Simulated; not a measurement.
# Si_Zn (0) in a 72-atom cell of ZnO (P6_3mc)

Wanted: the geometry of Si_Zn at charge 0 in ZnO (P6_3mc), and the states that it brings. We take a cell of 72 host atoms with 1 Zn taken out and 1 Si put in.

Main program and level: unnamed code; plane-wave PAW DFT, r2SCAN; relaxation and single points of a defect supercell.

## 1. The structure

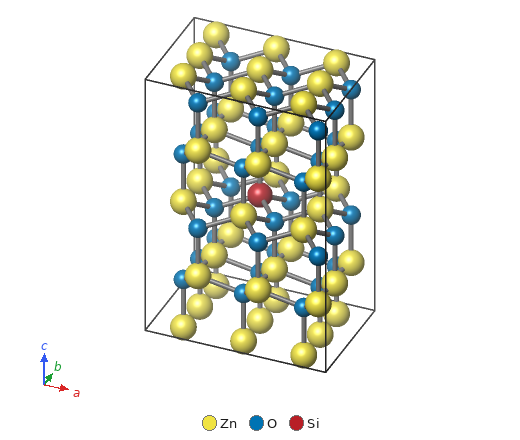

Start, viewed slightly off an axis; zinc yellow, oxygen blue, silicon red. Some periodic images of atoms are drawn too.

The cell holds 72 atoms: 35 Zn, 36 O and 1 Si. Cell: a = 9.705 Å, b = 9.705 Å, c = 10.424 Å, α = 90.0°, β = 90.0°, γ = 120.0°. It derives from ZnO (space group P6_3mc). Nearest the centre at fractional (0.444, 0.556, 0.500): Si38 at 0.00 Å, O11 at 1.97 Å, O43 at 1.97 Å, O35 at 1.97 Å, O40 at 1.98 Å, Zn41 at 3.21 Å, Zn9 at 3.21 Å, Zn13 at 3.21 Å.

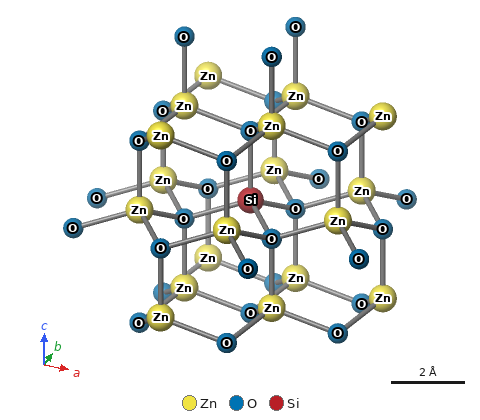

The atoms within 5 Å of the centre.

Screening for the image-charge correction: ε∞ = (5.30, 5.30, 5.34), ε0 = (10.07, 10.07, 10.93), from a response run on this crystal (DFPT, PBEsol) at that run's own cell.

The cell's shortest repeat is 9.7 Å.

## 2. Relaxation, r2SCAN

Each atom starts 0.05 Å or so off its site in a random direction: a symmetric start keeps its symmetry, and would miss off-centre moves and Jahn–Teller distortions. Forces are taken at one point at (¼, ¼, ¼).

q0.relax/input.yaml

```yaml
crystal:
  lattice:
    - [9.70468648, 0.0, 0.0]
    - [-4.85234324, 8.40450503, 0.0]
    - [0.0, 0.0, 10.424417]
  atoms:
    - { symbol: Zn, position: [0.22222222, 0.11111111, 0.25020876] }
    - { symbol: Zn, position: [0.11111111, 0.22222222, 0.00020876] }
    - { symbol: O, position: [0.22222222, 0.11111111, 0.43994624] }
    - { symbol: O, position: [0.11111111, 0.22222222, 0.18994624] }
    - { symbol: Zn, position: [0.22222222, 0.11111111, 0.75020876] }
    - { symbol: Zn, position: [0.11111111, 0.22222222, 0.50020876] }
    - { symbol: O, position: [0.22222222, 0.11111111, 0.93994624] }
    - { symbol: O, position: [0.11111111, 0.22222222, 0.68994624] }
    - { symbol: Zn, position: [0.22222222, 0.44444444, 0.25020876] }
    - { symbol: Zn, position: [0.11111111, 0.55555556, 0.00020876] }
    - { symbol: O, position: [0.22222222, 0.44444444, 0.43994624] }
    - { symbol: O, position: [0.11111111, 0.55555556, 0.18994624] }
    - { symbol: Zn, position: [0.22222222, 0.44444444, 0.75020876] }
    - { symbol: Zn, position: [0.11111111, 0.55555556, 0.50020876] }
    - { symbol: O, position: [0.22222222, 0.44444444, 0.93994624] }
    - { symbol: O, position: [0.11111111, 0.55555556, 0.68994624] }
    - { symbol: Zn, position: [0.22222222, 0.77777778, 0.25020876] }
    - { symbol: Zn, position: [0.11111111, 0.88888889, 0.00020876] }
    - { symbol: O, position: [0.22222222, 0.77777778, 0.43994624] }
    - { symbol: O, position: [0.11111111, 0.88888889, 0.18994624] }
    - { symbol: Zn, position: [0.22222222, 0.77777778, 0.75020876] }
    - { symbol: Zn, position: [0.11111111, 0.88888889, 0.50020876] }
    - { symbol: O, position: [0.22222222, 0.77777778, 0.93994624] }
    - { symbol: O, position: [0.11111111, 0.88888889, 0.68994624] }
    - { symbol: Zn, position: [0.55555556, 0.11111111, 0.25020876] }
    - { symbol: Zn, position: [0.44444444, 0.22222222, 0.00020876] }
    - { symbol: O, position: [0.55555556, 0.11111111, 0.43994624] }
    - { symbol: O, position: [0.44444444, 0.22222222, 0.18994624] }
    - { symbol: Zn, position: [0.55555556, 0.11111111, 0.75020876] }
    - { symbol: Zn, position: [0.44444444, 0.22222222, 0.50020876] }
    - { symbol: O, position: [0.55555556, 0.11111111, 0.93994624] }
    - { symbol: O, position: [0.44444444, 0.22222222, 0.68994624] }
    - { symbol: Zn, position: [0.55555556, 0.44444444, 0.25020876] }
    - { symbol: Zn, position: [0.44444444, 0.55555556, 0.00020876] }
    - { symbol: O, position: [0.55555556, 0.44444444, 0.43994624] }
    - { symbol: O, position: [0.44444444, 0.55555556, 0.18994624] }
    - { symbol: Zn, position: [0.55555556, 0.44444444, 0.75020876] }
    - { symbol: Si, position: [0.44444444, 0.55555556, 0.50020876] }
    - { symbol: O, position: [0.55555556, 0.44444444, 0.93994624] }
    - { symbol: O, position: [0.44444444, 0.55555556, 0.68994624] }
    - { symbol: Zn, position: [0.55555556, 0.77777778, 0.25020876] }
    - { symbol: Zn, position: [0.44444444, 0.88888889, 0.00020876] }
    - { symbol: O, position: [0.55555556, 0.77777778, 0.43994624] }
    - { symbol: O, position: [0.44444444, 0.88888889, 0.18994624] }
    - { symbol: Zn, position: [0.55555556, 0.77777778, 0.75020876] }
    - { symbol: Zn, position: [0.44444444, 0.88888889, 0.50020876] }
    - { symbol: O, position: [0.55555556, 0.77777778, 0.93994624] }
    - { symbol: O, position: [0.44444444, 0.88888889, 0.68994624] }
    - { symbol: Zn, position: [0.88888889, 0.11111111, 0.25020876] }
    - { symbol: Zn, position: [0.77777778, 0.22222222, 0.00020876] }
    - { symbol: O, position: [0.88888889, 0.11111111, 0.43994624] }
    - { symbol: O, position: [0.77777778, 0.22222222, 0.18994624] }
    - { symbol: Zn, position: [0.88888889, 0.11111111, 0.75020876] }
    - { symbol: Zn, position: [0.77777778, 0.22222222, 0.50020876] }
    - { symbol: O, position: [0.88888889, 0.11111111, 0.93994624] }
    - { symbol: O, position: [0.77777778, 0.22222222, 0.68994624] }
    - { symbol: Zn, position: [0.88888889, 0.44444444, 0.25020876] }
    - { symbol: Zn, position: [0.77777778, 0.55555556, 0.00020876] }
    - { symbol: O, position: [0.88888889, 0.44444444, 0.43994624] }
    - { symbol: O, position: [0.77777778, 0.55555556, 0.18994624] }
    - { symbol: Zn, position: [0.88888889, 0.44444444, 0.75020876] }
    - { symbol: Zn, position: [0.77777778, 0.55555556, 0.50020876] }
    - { symbol: O, position: [0.88888889, 0.44444444, 0.93994624] }
    - { symbol: O, position: [0.77777778, 0.55555556, 0.68994624] }
    - { symbol: Zn, position: [0.88888889, 0.77777778, 0.25020876] }
    - { symbol: Zn, position: [0.77777778, 0.88888889, 0.00020876] }
    - { symbol: O, position: [0.88888889, 0.77777778, 0.43994624] }
    - { symbol: O, position: [0.77777778, 0.88888889, 0.18994624] }
    - { symbol: Zn, position: [0.88888889, 0.77777778, 0.75020876] }
    - { symbol: Zn, position: [0.77777778, 0.88888889, 0.50020876] }
    - { symbol: O, position: [0.88888889, 0.77777778, 0.93994624] }
    - { symbol: O, position: [0.77777778, 0.88888889, 0.68994624] }
  host:
    repeats: [3, 3, 2]
    atoms:
      - { symbol: Zn, position: [0.66666667, 0.33333333, 0.50041752] }
      - { symbol: Zn, position: [0.33333333, 0.66666667, 0.00041752] }
      - { symbol: O, position: [0.66666667, 0.33333333, 0.87989248] }
      - { symbol: O, position: [0.33333333, 0.66666667, 0.37989248] }
basis:
  ecutwfc: 500
  xc_grid: 2
hamiltonian:
  xc: r2scan
  pseudopotentials: { kind: paw, paw: { folder: soft_1 } }
kpoints:
  mp_grid: { grid: [1, 1, 1], shift: [0.25, 0.25, 0.25] }
scf:
  occupations: { method: fixed }
  max_iter: 100
output:
  forces: true
  charged_corrections:
    epsilon: [5.3, 5.3, 5.34]
    static_epsilon: [10.07, 10.07, 10.93]
    defect_position: [0.444444, 0.555556, 0.500209]
relax:
  f_tol: 0.02
  max_steps: 80
  random_displacement: { amplitude: 0.05, seed: 1215 }
checkpoint:
  write: "../q0.relax.run"
  compress: false
  write_wavefunctions: true
  write_every: 100000
```

On the command line:

```sh
$ dft run input.yaml --threads 4 --pin off --max-ram 15073MiB --backend cpu --events-out ev --progress --plain --runs-dir out
```

Numbers of over 12 decimals in the logs are rounded to 6 here.

The log of the run:

```text
[... repeated set-up lines and file paths are left out, and long positions are rounded to six places ...]
Engine: dft, aarch64-unknown-linux-gnu
Pseudopotentials: kind: paw
Pseudopotential: Zn, paw, valence charge 12, recommended cutoff 500 eV (meta_gga), soft_1/Zn.paw
Pseudopotential: O, paw, valence charge 6, recommended cutoff 500 eV (meta_gga), soft_1/O.paw
Pseudopotential: Si, paw, valence charge 4, recommended cutoff 500 eV (meta_gga), soft_1/Si.paw
Functional definition: r2SCAN
  parameter k0 = 0.174
  parameter k1 = 0.065
  parameter a1 = 4.9479
  exchange = r2scan_x(k0 = k0, k1 = k1, a1 = a1)
  correlation = r2scan_c
Crystal: 72 atoms, lattice volume = 850.248 Å³
Basis set: ecut = 500 eV, 21561 PW (Γ), exchange–correlation on 144×144×160 points (8 copies of the dense FFT grid, shifted against one another)
Bands: 392, of which v1, the nominal top of the filled ones, is band 320 counted from 1 (319 counted from 0)
Symmetry: 1 space group operations
k-points: 1
Non-local potential: Zn, projectors of the file, l = 0: 2, l = 1: 2, l = 2: 3, l = 3: 1
Non-local potential: O, projectors of the file, l = 0: 2, l = 1: 2, l = 2: 1
Non-local potential: Si, projectors of the file, l = 0: 2, l = 1: 2, l = 2: 1
PAW form: soft (Blöchl's): semilocal exchange-correlation on the pseudo side does not see the compensation charge
PAW frozen core: Zn, regenerated for the run's functional (the file was generated under x = pbe(κ = 0.804, μ = 0.219515), c = pbe(β = 0.066725))
PAW frozen core: O, regenerated for the run's functional (the file was generated under x = pbe(κ = 0.804, μ = 0.219515), c = pbe(β = 0.066725))
PAW frozen core: Si, regenerated for the run's functional (the file was generated under x = pbe(κ = 0.804, μ = 0.219515), c = pbe(β = 0.066725))
PAW one-centre angular grid: Zn, 590 points (default); XC on 160 Gauss nodes
PAW one-centre angular grid: O, 302 points (default); XC on 160 Gauss nodes
PAW one-centre angular grid: Si, 302 points (default); XC on 160 Gauss nodes
Initial density: superposition of atomic densities (chi_scale 0.1, normalization cell, long waves kept (reshape's long-wave potential 0.26 eV rms))
Initial wavefunctions: pseudopotential atomic-orbital guess
Functional: x = r2scan, c = r2scan; τ floored in thin density (d = 2e-4 eV/Å³)
SCF iter   1: F=—  HF=-137548.106209 eV  |F-HF|=—  |Δ(HF+E_count)|=         —  Δρ=1.25e-1  dr2=7.93e1  dr2_τ=1.64e0  ethr=3.10e-3  ⟨swp⟩=4.0  Hψ=1429  notcnv=0  defer=70
preconditioner: auto → Resta (q_TF=auto, 2.602 Å⁻¹)  ε∞=5.7  [insulator: Δε(μ)=0.821 eV  Ē_g=14.888 eV  n_scr=242 (ndim 8)  ℏωp=32.2 eV  f_vac=0.000  ε∞_Penn≈5.7]
SCF iter   2: F=—  HF=-137528.998858 eV  |F-HF|=—  |Δ(HF+E_count)|=    1.91e1  Δρ=3.06e-2  dr2=7.15e0  dr2_τ=3.85e-1  ethr=3.10e-3  ⟨swp⟩=3.0  Hψ=720  notcnv=0  defer=69
SCF iter   3: F=—  HF=-137527.959842 eV  |F-HF|=—  |Δ(HF+E_count)|=    1.04e0  Δρ=2.12e-2  dr2=3.09e0  dr2_τ=7.70e-2  ethr=1.12e-3  ⟨swp⟩=2.0  Hψ=750  notcnv=0  defer=69
SCF iter   4: F=—  HF=-137527.942270 eV  |F-HF|=—  |Δ(HF+E_count)|=   1.76e-2  Δρ=8.28e-3  dr2=2.94e-1  dr2_τ=1.13e-2  ethr=4.82e-4  ⟨swp⟩=3.0  Hψ=614  notcnv=0  defer=70
SCF iter   5: F=—  HF=-137528.167389 eV  |F-HF|=—  |Δ(HF+E_count)|=   2.25e-1  Δρ=3.41e-3  dr2=9.91e-2  dr2_τ=6.42e-3  ethr=4.59e-5  ⟨swp⟩=2.0  Hψ=750  notcnv=0  defer=70
SCF iter   6: F=—  HF=-137528.146192 eV  |F-HF|=—  |Δ(HF+E_count)|=   2.12e-2  Δρ=1.29e-3  dr2=1.06e-2  dr2_τ=9.65e-4  ethr=1.55e-5  ⟨swp⟩=3.0  Hψ=650  notcnv=0  defer=70
SCF iter   7: F=—  HF=-137528.147544 eV  |F-HF|=—  |Δ(HF+E_count)|=   1.35e-3  Δρ=4.45e-4  dr2=1.08e-3  dr2_τ=1.02e-4  ethr=1.65e-6  ⟨swp⟩=2.0  Hψ=648  notcnv=0  defer=70
SCF iter   8: F=—  HF=-137528.149002 eV  |F-HF|=—  |Δ(HF+E_count)|=   1.46e-3  Δρ=2.45e-4  dr2=4.20e-4  dr2_τ=4.55e-5  ethr=1.68e-7  ⟨swp⟩=2.0  Hψ=711  notcnv=0  defer=70
SCF iter   9: F=—  HF=-137528.148990 eV  |F-HF|=—  |Δ(HF+E_count)|=   1.24e-5  Δρ=5.27e-5  dr2=1.78e-5  dr2_τ=1.19e-6  ethr=6.56e-8  ⟨swp⟩=2.0  Hψ=643  notcnv=0  defer=70
SCF iter  10: F=-137528.148985 eV  HF=-137528.148995 eV  |F-HF|=9.54e-6  |Δ(HF+E_count)|=   5.06e-6  Δρ=4.02e-5  dr2=9.98e-6  dr2_τ=8.82e-7  ethr=1.56e-9  ⟨swp⟩=4.0  Hψ=1320  notcnv=0
SCF 1 converged in 10 iterations: F = -137528.148985 eV  dr2 = 9.98e-6
  greatest PAW one-centre occupation: 0.987 electrons in one spin orbital (limit 2), on the Zn atom at site 21 (counted from 0), in its partial waves of l = 2
relax step   1: F+E_penalty+E_count = -137528.14898532 eV  Δ(F+E_penalty+E_count) = +0.000e0 eV  max|allowed force component| = 2.159e0 eV/Å  Δτ_max = 0.0000 Å  (10 SCF iters, dr2 threshold 1.00e-5 eV, accepted)
[... the SCF cycles and remarks between the steps are left out from here to the last step ...]
relax step   2: F+E_penalty+E_count = -137529.14646360 eV  Δ(F+E_penalty+E_count) = -9.975e-1 eV  max|allowed force component| = 2.364e0 eV/Å  Δτ_max = 0.0588 Å  (6 SCF iters, dr2 threshold 1.00e-4 eV, accepted)
relax step   3: F+E_penalty+E_count = -137531.54254084 eV  Δ(F+E_penalty+E_count) = -2.396e0 eV  max|allowed force component| = 2.383e0 eV/Å  Δτ_max = 0.1916 Å  (8 SCF iters, dr2 threshold 1.00e-4 eV, accepted)
relax step   4: F+E_penalty+E_count = -137531.74485356 eV  Δ(F+E_penalty+E_count) = -2.023e-1 eV  max|allowed force component| = 2.993e0 eV/Å  Δτ_max = 0.1946 Å  (6 SCF iters, dr2 threshold 1.00e-4 eV, accepted)
relax step   5: F+E_penalty+E_count = -137532.24626598 eV  Δ(F+E_penalty+E_count) = -5.014e-1 eV  max|allowed force component| = 1.719e-1 eV/Å  Δτ_max = 0.0896 Å  (6 SCF iters, dr2 threshold 1.00e-4 eV, accepted)
relax step   6: F+E_penalty+E_count = -137532.24997573 eV  Δ(F+E_penalty+E_count) = -3.710e-3 eV  max|allowed force component| = 2.314e-1 eV/Å  Δτ_max = 0.0314 Å  (7 SCF iters, dr2 threshold 1.85e-6 eV, accepted)
relax step   7: F+E_penalty+E_count = -137532.25457086 eV  Δ(F+E_penalty+E_count) = -4.595e-3 eV  max|allowed force component| = 2.060e-2 eV/Å  Δτ_max = 0.0237 Å  (6 SCF iters, dr2 threshold 3.35e-6 eV, accepted)
SCF iter   1: F=—  HF=-137532.253106 eV  |F-HF|=—  |Δ(HF+E_count)|=         —  Δρ=4.66e-4  dr2=8.16e-4  dr2_τ=9.43e-3  ethr=1.83e-6  ⟨swp⟩=5.0  Hψ=886  notcnv=0  defer=70
SCF iter   2: F=—  HF=-137532.253982 eV  |F-HF|=—  |Δ(HF+E_count)|=   8.76e-4  Δρ=2.45e-4  dr2=2.05e-4  dr2_τ=1.10e-5  ethr=1.27e-7  ⟨swp⟩=2.0  Hψ=749  notcnv=0  defer=70
SCF iter   3: F=—  HF=-137532.254005 eV  |F-HF|=—  |Δ(HF+E_count)|=   2.29e-5  Δρ=5.54e-5  dr2=1.47e-5  dr2_τ=2.32e-6  ethr=3.20e-8  ⟨swp⟩=2.0  Hψ=645  notcnv=0  defer=67
SCF iter   4: F=—  HF=-137532.254687 eV  |F-HF|=—  |Δ(HF+E_count)|=   6.81e-4  Δρ=2.20e-5  dr2=2.44e-6  dr2_τ=2.61e-7  ethr=2.30e-9  ⟨swp⟩=2.0  Hψ=645  notcnv=0  defer=67
SCF iter   5: F=—  HF=-137532.254687 eV  |F-HF|=—  |Δ(HF+E_count)|=   1.54e-7  Δρ=9.43e-6  dr2=4.85e-7  dr2_τ=2.26e-8  ethr=3.81e-10  ⟨swp⟩=2.0  Hψ=645  notcnv=0  defer=67
SCF iter   6: F=—  HF=-137532.254687 eV  |F-HF|=—  |Δ(HF+E_count)|=   2.67e-7  Δρ=5.19e-6  dr2=1.63e-7  dr2_τ=1.40e-8  ethr=1.56e-11  ⟨swp⟩=5.0  Hψ=1356  notcnv=0
SCF iter   7: F=-137532.254687 eV  HF=-137532.254687 eV  |F-HF|=1.22e-9  |Δ(HF+E_count)|=   3.48e-8  Δρ=1.11e-6  dr2=6.23e-9  dr2_τ=3.35e-10  ethr=1.56e-11  ⟨swp⟩=4.0  Hψ=1320  notcnv=0
SCF 8 converged in 7 iterations: F = -137532.254687 eV  dr2 = 6.23e-9
relax step   8: F+E_penalty+E_count = -137532.25468705 eV  Δ(F+E_penalty+E_count) = -1.162e-4 eV  max|allowed force component| = 1.439e-2 eV/Å  Δτ_max = 0.0052 Å  (7 SCF iters, accepted)
NSCF: frozen V_eff on 1 k-points
the band table was solved once a step of the walk had ended and its energy, with any forces and stress, was formed, with the checks that follow a solve (1534 applications of the Hamiltonian). They found nothing against the state; [...]
iter 1 solved again at ethr=1.00e-12 eV; its pass at ethr=3.10e-3 eV (dr2=6.22e-9 eV) is discarded
SCF iter   1: F=—  HF=-137532.254687 eV  |F-HF|=—  |Δ(HF+E_count)|=         —  Δρ=1.11e-6  dr2=6.23e-9  dr2_τ=3.34e-10  ethr=1.00e-12  ⟨swp⟩=2.0  Hψ=1408  notcnv=0
SCF iter   2: F=-137532.254687 eV  HF=-137532.254687 eV  |F-HF|=5.53e-10  |Δ(HF+E_count)|=   1.54e-9  Δρ=6.26e-7  dr2=2.38e-9  dr2_τ=9.48e-11  ethr=1.00e-12  ⟨swp⟩=3.0  Hψ=717  notcnv=0
SCF 9 converged in 2 iterations: F = -137532.254687 eV  dr2 = 2.38e-9
NSCF: frozen V_eff on 1 k-points
the band table was solved once a step of the walk had ended and its energy, with any forces and stress, was formed, with the checks that follow a solve (1102 applications of the Hamiltonian). They found nothing against the state; [...]
SCF converged after 2 iterations
Free energy (F): -137532.254687 eV
Harris-Foulkes:  -137532.254687 eV  (|F-HF|=5.53e-10)
Internal energy: -137532.254687 eV  (E = F + TS)
E sigma→0 (E₀):  -137532.254687 eV
Fermi energy:    9.396939 eV
--- Per-component energies (eV) ---
  E_band       = 805.666842
  E_kinetic    = 11246.353314
  E_local      = -78617.139024  (includes V_loc(G=0)·N_el)
  E_nonlocal   = 30992.973579
  E_hartree    = 29685.414217
  E_xc         = -5031.751344
  E_vxc        = -5492.003280  (∫ρ·V_xc dr)
  E_paw        = -73600.426743  (= ΣΔE_a)
  E_vpaw       = -17018.711590  (= ΣTr[D̂ρ^β])
  E_aug_tail   = 0.011744  (compensation charges beyond the density's cutoff)
  E_vtau       = 323.353931  (kinetic-family band-sum trace: ∫τ·v_τ [+ j·A + Jᵃ·Aᵃ] dr)
  E_ewald      = -52200.072528
  E_core_change = -7.617904  (= ΣΔE_core)
  E_smearing   = -0.000000  (= −TS)
  E_closure    = 0.000000  (closes the sum)
  Σ components = -137532.254687   (vs F -137532.254687, Δ=0.00e0)
--- Forces (eV/Å), atoms counted from 1 ---
  atom   1  Zn     0.00259401     0.00012821    -0.00161501
  atom   2  Zn    -0.00243473    -0.00028282     0.00013163
  [... 6 atoms left out ...]
  atom   9  Zn     0.00183650    -0.00146627     0.00439857
  [... 1 atom left out ...]
  atom  11  O      0.01206801     0.00736541    -0.00296755
  [... 1 atom left out ...]
  atom  13  Zn     0.00358090    -0.00073746     0.00103706
  [... 19 atoms left out ...]
  atom  33  Zn     0.00359828    -0.00104927     0.00044479
  [... 1 atom left out ...]
  atom  35  O      0.01207006    -0.00683766     0.00209203
  [... 2 atoms left out ...]
  atom  38  Si    -0.00822839     0.00281663    -0.01430989
  [... 1 atom left out ...]
  atom  40  O     -0.00342777     0.00051015     0.01287204
  atom  41  Zn     0.00338414     0.00120108     0.00353956
  [... 1 atom left out ...]
  atom  43  O      0.00025505    -0.00623804    -0.00025082
  [... 1 atom left out ...]
  atom  45  Zn     0.00403403    -0.00121337     0.00091790
  [... 27 atoms left out ...]
  max |Σ_I F_I| component: 5.96e-3 eV/Å
--- Band table (eV) ---
  k-point 0: bands = ["-13.9789", "-12.8129", "-12.8082", "-12.7929", [... 384 left out ...] "17.5181", "17.6285", "17.7695", "17.8032"]
--- Relaxed structure (8 steps of the walk, 8 accepted, 0 SCFs on fresh bases) ---
  F+E_penalty+E_count = -137532.25468705 eV   max|allowed force component| = 1.439e-2 eV/Å
  atoms:
    - { symbol: Zn, position: [0.222103, 0.110022, 0.248440] }
    - { symbol: Zn, position: [0.111607, 0.221918, 0.000677] }
    [... 6 atoms left out ...]
    - { symbol: Zn, position: [0.223848, 0.444902, 0.246447] }
    [... 1 atom left out ...]
    - { symbol: O, position: [0.257807, 0.461629, 0.449449] }
    [... 1 atom left out ...]
    - { symbol: Zn, position: [0.217034, 0.441407, 0.750186] }
    [... 19 atoms left out ...]
    - { symbol: Zn, position: [0.555320, 0.444865, 0.246695] }
    [... 1 atom left out ...]
    - { symbol: O, position: [0.538388, 0.461532, 0.449623] }
    [... 2 atoms left out ...]
    - { symbol: Si, position: [0.444691, 0.555020, 0.501514] }
    [... 1 atom left out ...]
    - { symbol: O, position: [0.444554, 0.555284, 0.661015] }
    - { symbol: Zn, position: [0.555296, 0.776528, 0.246673] }
    [... 1 atom left out ...]
    - { symbol: O, position: [0.538091, 0.741932, 0.449438] }
    [... 1 atom left out ...]
    - { symbol: Zn, position: [0.558461, 0.782985, 0.750349] }
    [... 27 atoms left out ...]
```

Run time: 5.2 min. Hardware: 4 threads of Arm Neoverse V1, shared host; peak memory 2.8 GiB.

[end of part 1 of 2]

[Logs are printed without paths, hosts, clocks, repeated set-up lines and the standing remarks that a program may print on its own settings, such as how far it seeks lower states.]

[Hosts, paths, dates, database ids (printed as entryN), source tags and the programs' standing remarks are cut or masked in the printed files.]

[A defect's name tells the site on which it was built; relaxed atoms can leave that site.]

[For some hosts the program warned that the k-mesh of the response run may be too coarse for force constants and the static dielectric constant; such warnings are not shown here.]
